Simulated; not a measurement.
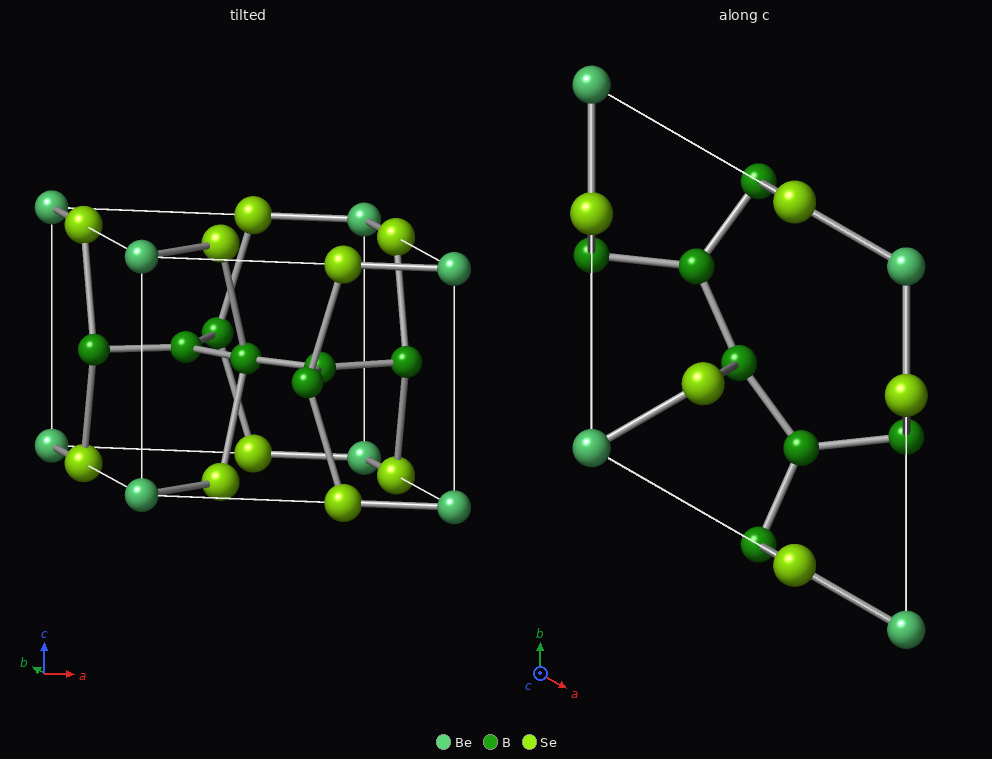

The figure gives a ball-and-stick picture of the atoms, viewed slightly off an axis and along the c axis. The frame is the conventional unit cell; atoms at its boundary are shown with their periodic copies. Cell: a = 5.93 Å, b = 5.93 Å, c = 4.45 Å, α = 90.00°, β = 90.00°, γ = 120.00°.

The structure comes from a structure type filled with these elements by a generator (whether the compound takes this form wasn't checked). Earlier steps of the study, as a rule a relaxation of our own, may have changed the cell and positions, so they can lie some per cent off the listed ones. The program was used for an electronic-structure calculation on it.

Q: Explain the picture.

A: The stoichiometry is BeB₅Se₃. The atoms follow space group P-62m (No. 189); the Bravais lattice is primitive hexagonal. Cell content: 1 Be, 5 B, 3 Se, that is 1 formula unit. Neighbours within bonding distance: Be 3, B 3 to 4 (mean 3.6) and Se 3.

The calculation used DFT PBE, scalar-relativistic, plane waves, PAW, with plane waves up to 420 eV, k-points on a 6×6×8 grid, Gaussian smearing of 0.1 eV, no spin polarisation.

Q: What is the band gap, if any?

A: A metal: bands cross the Fermi level.

Q: How are the electrons shared out in a Bader analysis?

A: Be +1.56 e; B +0.02 to +0.27 e; Se -0.71 e.

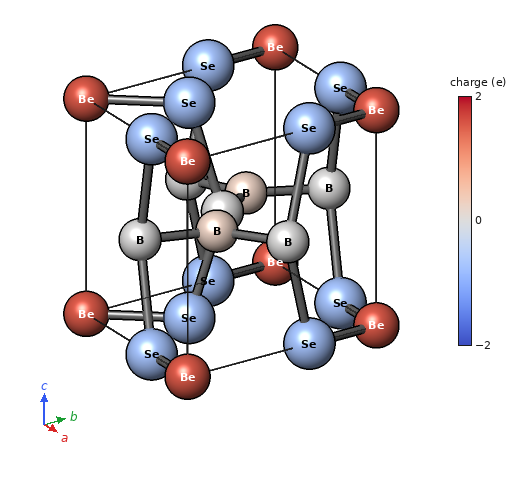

The atoms coloured by those charges. The run's cell of 9 atoms is drawn.

Q: Can this geometry be taken as optimised?

A: Yes. All forces vanish to within 0.01 eV/Å. The pressure is 0.0 GPa, close to zero.

Cost: the PBE single point behind this (9 atoms in its input) took 1.7 min (wall time) on one thread of AMD EPYC 9R45 (Zen 5), with a peak memory of 0.81 GiB. Launch command: `dft run input.yaml --threads 1 --pin off --max-ram 2560MiB --backend cpu --events-out ev --progress --plain --runs-dir out`. The host was shared with other jobs. The program was a development build.
